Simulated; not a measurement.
# Magnetic order in a calculation of ZrMn₂

ZrMn₂ (space group Fd3̄m, No. 227). Collinear spins, PBE. Arrows show the moments; their direction in space is only a way to draw them. Other atoms are drawn small. Thin lines mark a cell that repeats in the calculation.

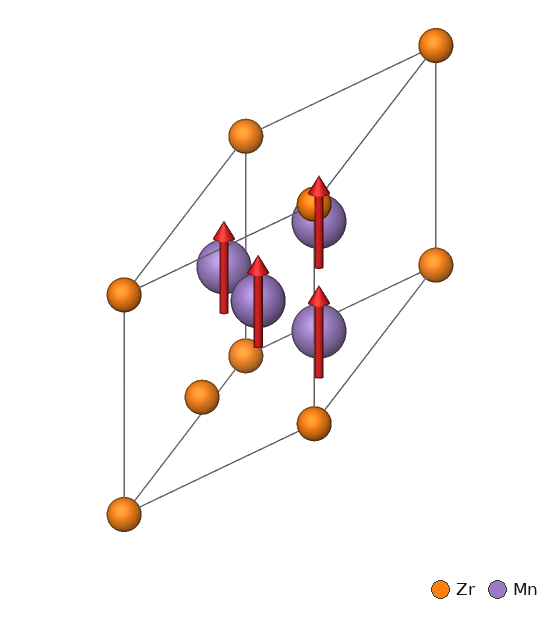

The Mn atoms carry 0.87 μB each, as the program attributes them to the atoms. Weaker moments, up to 0.18 μB on Zr, have no arrow. All Mn moments point the same way: the order is ferromagnetic. One run doesn't tell whether another order has a lower energy.

The run (SCF, PBE, spin-polarised, ZrMn2, 6 atoms, k-mesh 12×12×12, cutoff 420 eV) took 14 s on 4 threads of Arm Neoverse V2, shared host.
